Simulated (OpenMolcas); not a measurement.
**Run report: Pd³⁺, multiconfigurational calculation**

- system: Pd³⁺.
- method: state-averaged CASSCF, active space 7 electrons in the shell 4d, basis ANO-RCC-MB, DKH2 scalar Hamiltonian, spin-orbit coupling by RASSI with atomic mean-field integrals (OpenMolcas)

### Input
```
&GATEWAY
Coord
1

Pd 0.0 0.0 0.0
Basis=ANO-RCC-MB
Group=XYZ
NoMove
AngMom=0.0 0.0 0.0
AMFI
&SEWARD
&RASSCF
FileOrb=start.orb
Symmetry=1
Spin=4
nActEl=7 0 0
Inactive=9 9
Ras2=5 0
CIRoot=10 10 1
SDav=10
CIMx=300
Iter=120 100
PrWF=0.3
OrbListing=Nothing
MaxOrb=0
Atom
>>> COPY $Project.JobIph JOB001
&RASSCF
FileOrb=start.orb
Symmetry=1
Spin=2
nActEl=7 0 0
Inactive=9 9
Ras2=5 0
CIRoot=40 40 1
SDav=40
CIMx=300
Iter=120 100
PrWF=0.3
OrbListing=Nothing
MaxOrb=0
Atom
>>> COPY $Project.JobIph JOB002
&RASSI
NrOfJobIphs=2 10 40
1 2 3 4 5 6 7 8 9 10
1 2 3 4 5 6 7 8 9 10 11 12 13 14 15 16 17 18 19 20 21 22 23 24 25 26 27
28 29 30 31 32 33 34 35 36 37 38 39 40
IphNames
JOB001
JOB002
EJob
SpinOrbit
DIPRint=1.0
SOCoupling=1000.0
Subsets=2
MEES
Property=10
'ANGMOM' 1 'ANGMOM' 2 'ANGMOM' 3 'MLTPL  1' 1 'MLTPL  1' 2 'MLTPL  1' 3
'AMFI' 1 'AMFI' 2 'AMFI' 3 'MLTPL  2' 6
SOProperty=3
'ANGMOM' 1 'ANGMOM' 2 'ANGMOM' 3
```

The file start.orb holds starting orbitals from an earlier step. A driver script formed the levels outside the program, from RASSI's spin-orbit matrix and the active-space energies, averaged over the components of each term or state.

Hardware: 1 CPU thread, shared host.

### The program's output (extracts)
```
--- SEWARD ---
Basis set label: PD.ANO-RCC...5S4P2D.

      Electronic valence basis set:
      ------------------
      Associated Effective Charge  46.000000 au
      Associated Actual Charge     46.000000 au
      Nuclear Model: Point charge

      Shell  nPrim  nBasis  Cartesian Spherical Contaminant
         s      21       5        X
         p      18       4        X
         d      13       2                 X
                  Relativistic Douglas-Kroll-Hess integrals:
                    - DKH order of Hamiltonian: 2
                    - DKH order of Properties : 0
                  Atomic mean-field integrals
--- RASSCF ---
Wave function specifications:
      -----------------------------

      Number of closed shell electrons          36
      Number of electrons in active shells       7
      Max number of holes in RAS1 space          0
      Max nr of electrons in RAS3 space          0
      Number of inactive orbitals               18
      Number of active orbitals                  5
      Number of secondary orbitals               4
      Spin quantum number                      1.5
      State symmetry                             1
Orbital specifications:
      -----------------------

      Symmetry species                           1   2
                                                ag  au
      Frozen orbitals                            0   0
      Inactive orbitals                          9   9
      Active orbitals                            5   0
      RAS1 orbitals                              0   0
      RAS2 orbitals                              5   0
      RAS3 orbitals                              0   0
      Secondary orbitals                         1   3
      Deleted orbitals                           0   0
      Number of basis functions                 15  12
      Number of CSFs                            10
      Number of root(s) required                10
      Iter CI   SX   CI       RASSCF       Energy    max ROT     max BLB   max BLB  Level Ln srch  Step   QN
          iter iter root      energy       change     param      element    value   shift minimum  type update
 Nr of preliminary CI iterations:   1
      Total energies have been shifted. Add                -5000.00 au
        1   1    4    0   -39.35346679    0.00E+00   5.50E-02    8  11 2  4.20E-01*  0.00   0.00    SX    NO
        2   1    4    0   -39.43206829   -7.86E-02* -2.19E-03    8  11 2  1.63E-02*  0.00   0.00    SX    NO
        3   1    3    0   -39.43222522   -1.57E-04* -1.13E-04    9  12 2  8.41E-04*  0.00   0.00    SX    NO
        4   1    3    0   -39.43222563   -4.13E-07* -5.86E-06    8  11 2  4.35E-05   0.00   0.00    SX    NO
        5   1    2    0   -39.43222564   -1.13E-09  -3.23E-07    7  10 2  2.27E-06   0.00   1.06    QN   YES
      Convergence after  5 iterations
        6   1    2    0   -39.43222564   -8.19E-12  -3.23E-07    6  12 2  1.80E-08   0.00   1.06    QN   YES
      Natural orbitals and occupation numbers for root  1
      sym 1:   1.161691   1.000000   1.161691   1.838309   1.838309
      Natural orbitals and occupation numbers for root  2
      sym 1:   1.178742   1.821258   1.178742   1.821258   1.000000
      Natural orbitals and occupation numbers for root  3
      sym 1:   1.152821   1.847179   1.847179   1.000000   1.152821
::    RASSCF root number  1 Total energy:  -5039.44945857
::    RASSCF root number  2 Total energy:  -5039.44945857
::    RASSCF root number  3 Total energy:  -5039.44945857
::    RASSCF root number  4 Total energy:  -5039.44945857
::    RASSCF root number  5 Total energy:  -5039.44945857
::    RASSCF root number  6 Total energy:  -5039.44945857
::    RASSCF root number  7 Total energy:  -5039.44945857
::    RASSCF root number  8 Total energy:  -5039.39201546
::    RASSCF root number  9 Total energy:  -5039.39201546
::    RASSCF root number 10 Total energy:  -5039.39201546
--- RASSCF ---
Wave function specifications:
      -----------------------------

      Number of closed shell electrons          36
      Number of electrons in active shells       7
      Max number of holes in RAS1 space          0
      Max nr of electrons in RAS3 space          0
      Number of inactive orbitals               18
      Number of active orbitals                  5
      Number of secondary orbitals               4
      Spin quantum number                      0.5
      State symmetry                             1
Orbital specifications:
      -----------------------

      Symmetry species                           1   2
                                                ag  au
      Frozen orbitals                            0   0
      Inactive orbitals                          9   9
      Active orbitals                            5   0
      RAS1 orbitals                              0   0
      RAS2 orbitals                              5   0
      RAS3 orbitals                              0   0
      Secondary orbitals                         1   3
      Deleted orbitals                           0   0
      Number of basis functions                 15  12
      Number of CSFs                            40
      Number of root(s) required                40
      Iter CI   SX   CI       RASSCF       Energy    max ROT     max BLB   max BLB  Level Ln srch  Step   QN
          iter iter root      energy       change     param      element    value   shift minimum  type update
 Nr of preliminary CI iterations:   1
      Total energies have been shifted. Add                -5000.00 au
        1   1    2    0   -39.34647243    0.00E+00  -3.44E-04    4  11 1 -2.80E-03*  0.00   0.00    SX    NO
        2   1    2    0   -39.34648024   -7.81E-06* -1.30E-05    6  10 2 -1.33E-04*  0.00   0.00    SX    NO
        3   1    2    0   -39.34648025   -8.30E-09  -6.45E-07    8  11 2  4.79E-06   0.00   0.00    SX    NO
        4   1    2    0   -39.34648025   -2.00E-11  -3.64E-08    9  12 2  2.70E-07   0.00   0.00    SX    NO
      Convergence after  4 iterations
        5   1    2    0   -39.34648025   -2.73E-12  -3.64E-08    8  11 2  1.45E-08   0.00   0.00    SX    NO
      Natural orbitals and occupation numbers for root  1
      sym 1:   1.527318   1.410305   1.292039   1.301053   1.469285
      Natural orbitals and occupation numbers for root  2
      sym 1:   1.538689   1.445419   1.413026   1.303555   1.299311
      Natural orbitals and occupation numbers for root  3
      sym 1:   1.393785   1.526806   1.317634   1.300722   1.461053
::    RASSCF root number  1 Total energy:  -5039.38935940
::    RASSCF root number  2 Total energy:  -5039.38935940
::    RASSCF root number  3 Total energy:  -5039.38935940
::    RASSCF root number  4 Total energy:  -5039.38935940
::    RASSCF root number  5 Total energy:  -5039.38935940
::    RASSCF root number  6 Total energy:  -5039.38935940
::    RASSCF root number  7 Total energy:  -5039.38935940
::    RASSCF root number  8 Total energy:  -5039.38935940
::    RASSCF root number  9 Total energy:  -5039.38935940
::    RASSCF root number 10 Total energy:  -5039.37021507
::    RASSCF root number 11 Total energy:  -5039.37021507
::    RASSCF root number 12 Total energy:  -5039.37021507
::    RASSCF root number 13 Total energy:  -5039.37021507
::    RASSCF root number 14 Total energy:  -5039.37021507
::    RASSCF root number 15 Total energy:  -5039.37021507
::    RASSCF root number 16 Total energy:  -5039.37021507
::    RASSCF root number 17 Total energy:  -5039.37021507
::    RASSCF root number 18 Total energy:  -5039.37021507
::    RASSCF root number 19 Total energy:  -5039.37021507
::    RASSCF root number 20 Total energy:  -5039.37021507
::    RASSCF root number 21 Total energy:  -5039.37021507
::    RASSCF root number 22 Total energy:  -5039.37021507
::    RASSCF root number 23 Total energy:  -5039.37021507
::    RASSCF root number 24 Total energy:  -5039.36288259
::    RASSCF root number 25 Total energy:  -5039.36288259
::    RASSCF root number 26 Total energy:  -5039.36288259
::    RASSCF root number 27 Total energy:  -5039.36288259
::    RASSCF root number 28 Total energy:  -5039.36288259
::    RASSCF root number 29 Total energy:  -5039.31278208
::    RASSCF root number 30 Total energy:  -5039.31278208
--- RASSI ---
SPIN-FREE ENERGIES:
  (Shifted by EMIN (a.u.) =      -5039.4494585686)

 SF State       Relative EMIN(au)   Rel lowest level(eV)    D:o, cm**(-1)      L_eff

     1             0.0000000000        0.0000000000              0.0000         3.0
     2             0.0000000000        0.0000000000              0.0000         3.0
     3             0.0000000000        0.0000000000              0.0000         3.0
     4             0.0000000000        0.0000000000              0.0000         3.0
     5             0.0000000000        0.0000000000              0.0000         3.0
     6             0.0000000000        0.0000000000              0.0000         3.0
     7             0.0000000000        0.0000000000              0.0000         3.0
     8             0.0574431113        1.5631066897          12607.3057         1.0
     9             0.0574431113        1.5631066897          12607.3057         1.0
    10             0.0574431113        1.5631066897          12607.3057         1.0
    11             0.0600991669        1.6353816423          13190.2425         4.0
    12             0.0600991669        1.6353816423          13190.2425         4.0
    13             0.0600991669        1.6353816423          13190.2425         4.0
    14             0.0600991669        1.6353816423          13190.2425         4.0
    15             0.0600991669        1.6353816423          13190.2425         4.0
    16             0.0600991669        1.6353816423          13190.2425         4.0
    17             0.0600991669        1.6353816423          13190.2425         4.0
    18             0.0600991669        1.6353816423          13190.2425         4.0
    19             0.0600991669        1.6353816423          13190.2425         4.0
    20             0.0792434975        2.1563254166          17391.9374         4.8
    21             0.0792434975        2.1563254166          17391.9374         4.3
    22             0.0792434975        2.1563254166          17391.9374         4.0
    23             0.0792434975        2.1563254166          17391.9374         5.0
    24             0.0792434975        2.1563254166          17391.9374         3.0
    25             0.0792434975        2.1563254166          17391.9374         5.0
    26             0.0792434975        2.1563254166          17391.9374         4.6
    27             0.0792434975        2.1563254166          17391.9374         4.8
    28             0.0792434975        2.1563254166          17391.9374         3.7
    29             0.0792434975        2.1563254166          17391.9374         4.9
    30             0.0792434975        2.1563254166          17391.9374         4.4
    31             0.0792434975        2.1563254166          17391.9374         4.5
    32             0.0792434975        2.1563254166          17391.9374         4.2
    33             0.0792434975        2.1563254166          17391.9374         4.4
    34             0.0865759810        2.3558524596          19001.2315         2.0
    35             0.0865759810        2.3558524596          19001.2315         2.0
    36             0.0865759810        2.3558524596          19001.2315         2.0
    37             0.0865759810        2.3558524596          19001.2315         2.0
    38             0.0865759810        2.3558524596          19001.2315         2.0
    39             0.1366764893        3.7191567400          29997.0221         3.0
    40             0.1366764893        3.7191567400          29997.0221         3.0
Eigenvalues of complex Hamiltonian:
   -----------------------------------
  (Shifted by EMIN (a.u.) =      -5039.4494585686)

 SO State       Relative EMIN(au)   Rel lowest level(eV)    D:o, cm**(-1)     J-value

     1            -0.0100560454        0.0000000000              0.0000         3.5
     2            -0.0100560454        0.0000000000              0.0000         3.6
     3            -0.0100560454        0.0000000000              0.0000         3.8
     4            -0.0100560454        0.0000000000              0.0000         3.4
     5            -0.0100560454        0.0000000000              0.0000         3.6
     6            -0.0100560454        0.0000000000              0.0000         3.7
     7            -0.0100560454        0.0000000000              0.0000         3.2
     8            -0.0100560454        0.0000000000              0.0000         3.6
     9            -0.0100560454        0.0000000000              0.0000         3.9
    10            -0.0100560454        0.0000000000              0.0000         3.7
    11            -0.0004021932        0.2626946999           2118.7756         2.3
    12            -0.0004021932        0.2626946999           2118.7756         2.1
    13            -0.0004021932        0.2626946999           2118.7756         2.8
    14            -0.0004021932        0.2626946999           2118.7756         3.0
    15            -0.0004021932        0.2626946999           2118.7756         3.1
    16            -0.0004021932        0.2626946999           2118.7756         2.7
    17            -0.0004021932        0.2626946999           2118.7756         3.0
    18            -0.0004021932        0.2626946999           2118.7756         3.0
    19             0.0058364921        0.4324579769           3488.0088         2.1
    20             0.0058364921        0.4324579769           3488.0088         2.3
    21             0.0058364921        0.4324579769           3488.0088         1.9
    22             0.0058364921        0.4324579769           3488.0088         1.9
    23             0.0058364921        0.4324579769           3488.0088         1.9
    24             0.0058364921        0.4324579769           3488.0088         1.6
    25             0.0098134581        0.5406767329           4360.8519         0.9
    26             0.0098134581        0.5406767329           4360.8519         1.4
    27             0.0098134581        0.5406767329           4360.8519         1.0
    28             0.0098134581        0.5406767329           4360.8519         1.2
    29             0.0532791756        1.7234391599          13900.4743         0.9
    30             0.0532791756        1.7234391599          13900.4743         1.2
    31             0.0532791756        1.7234391599          13900.4743         1.1
    32             0.0532791756        1.7234391599          13900.4743         1.3
    33             0.0535145950        1.7298452499          13952.1429         1.9
    34             0.0535145950        1.7298452499          13952.1429         1.6
    35             0.0535145950        1.7298452499          13952.1429         2.3
    36             0.0535145950        1.7298452499          13952.1429         1.8
    37             0.0535145950        1.7298452499          13952.1429         2.3
    38             0.0535145950        1.7298452499          13952.1429         1.7
    39             0.0547064379        1.7622769464          14213.7221         3.9
    40             0.0547064379        1.7622769464          14213.7221         3.9
    41             0.0547064379        1.7622769464          14213.7221         4.1
Weights of the five most important spin-orbit-free states for each spin-orbit state.

 SO State  Total energy (au)           Spin-free states, spin, and weights
 -------------------------------------------------------------------------------------------------------
    1        -0.010056       5 1.5  0.2514    6 1.5  0.2483    7 1.5  0.2476    3 1.5  0.0815    4 1.5  0.0811
    2        -0.010056       6 1.5  0.2225    5 1.5  0.2157    1 1.5  0.1595    3 1.5  0.1071    4 1.5  0.1030
    3        -0.010056       7 1.5  0.2796    6 1.5  0.2095    5 1.5  0.1707    4 1.5  0.1328    3 1.5  0.0784
    4        -0.010056       2 1.5  0.2075    5 1.5  0.1770    1 1.5  0.1726    3 1.5  0.1724    4 1.5  0.0948
    5        -0.010056       2 1.5  0.2609    4 1.5  0.2145    5 1.5  0.1230    3 1.5  0.1069    6 1.5  0.0943
    6        -0.010056       1 1.5  0.2353    6 1.5  0.1836    2 1.5  0.1766    4 1.5  0.1637    3 1.5  0.1050
    7        -0.010056       7 1.5  0.2890    3 1.5  0.1828    4 1.5  0.1613    6 1.5  0.1263    1 1.5  0.1141
    8        -0.010056       1 1.5  0.2471    3 1.5  0.1715    2 1.5  0.1693    4 1.5  0.1683    6 1.5  0.0822
    9        -0.010056       2 1.5  0.1946    5 1.5  0.1904    1 1.5  0.1556    7 1.5  0.1491    3 1.5  0.1357
   10        -0.010056       3 1.5  0.2591    2 1.5  0.1713    1 1.5  0.1647    4 1.5  0.1509    6 1.5  0.1376
   11        -0.000402       7 1.5  0.2256    3 1.5  0.2238    1 1.5  0.1456    6 1.5  0.1367    2 1.5  0.1027
   12        -0.000402       2 1.5  0.2333    7 1.5  0.2306    5 1.5  0.2028    4 1.5  0.0929    6 1.5  0.0916
```

### Spin-orbit levels, grouped by J and assigned

```csv
Configuration,Level,E (cm⁻¹),LS purity (%),Landé g
4d⁷,⁴F₉/₂,0,98,1.330
4d⁷,⁴F₇/₂,"2,119",99,1.237
4d⁷,⁴F₅/₂,"3,488",99,1.031
4d⁷,⁴F₃/₂,"4,361",98,0.408
4d⁷,⁴P₃/₂,"13,900",76,1.634
4d⁷,⁴P₅/₂,"13,950",98,1.592
4d⁷,²G₉/₂,"14,210",88,1.095
4d⁷,⁴P₁/₂,"15,380",91,2.489
4d⁷,²G₇/₂,"16,330",99,0.892
4d⁷,"J = 3/2 (even, mixed)","18,840",51,1.262
4d⁷,²H₁₁/₂,"18,960",100,1.091
4d⁷,²D₅/₂,"20,720",97,1.206
4d⁷,²P₁/₂,"20,960",91,0.847
4d⁷,²H₉/₂,"21,070",90,0.930
4d⁷,²D₃/₂,"24,330",69,0.963
4d⁷,²F₅/₂,"31,620",99,0.861
4d⁷,²F₇/₂,"32,640",99,1.142
4d⁷,²D₃/₂,"49,180",100,0.800
4d⁷,²D₅/₂,"50,230",99,1.198
```

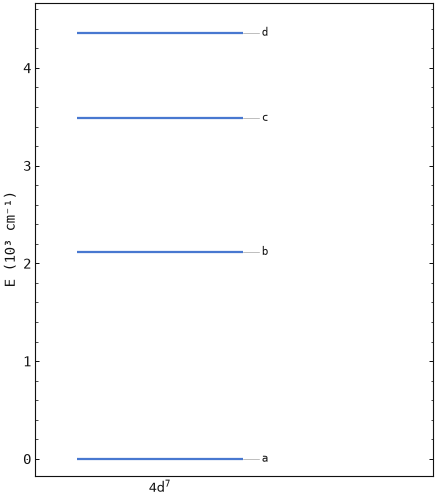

Figure 1. The lowest computed levels of Pd³⁺ (palladium, Z = 46), 4 of them lettered. a: 4d⁷ ⁴F₉/₂ at 0; b: 4d⁷ ⁴F₇/₂ at 2,120 cm⁻¹; c: 4d⁷ ⁴F₅/₂ at 3,490 cm⁻¹; d: 4d⁷ ⁴F₃/₂ at 4,360 cm⁻¹.

### Key numbers

| quantity | value |
| --- | --- |
| outcome | converged |
| lowest level | 4d⁷ ⁴F₉/₂ |
| first excited level | 4d⁷ ⁴F₇/₂, 2,119 cm⁻¹ |
| energy of the lowest spin-free term | −5039.44946 hartree |
| energy of the lowest spin-orbit level | −5039.45951 hartree |
| largest spread among components of a term | 0.0 cm⁻¹ |
| wall time | 6.5 s |

### Remarks

Without dynamic correlation the splittings between terms come out too large, often by 20 to 50 %. Caveats: small basis contracted for the neutral atom, rough for a high charge; only configurations of the active space are included.
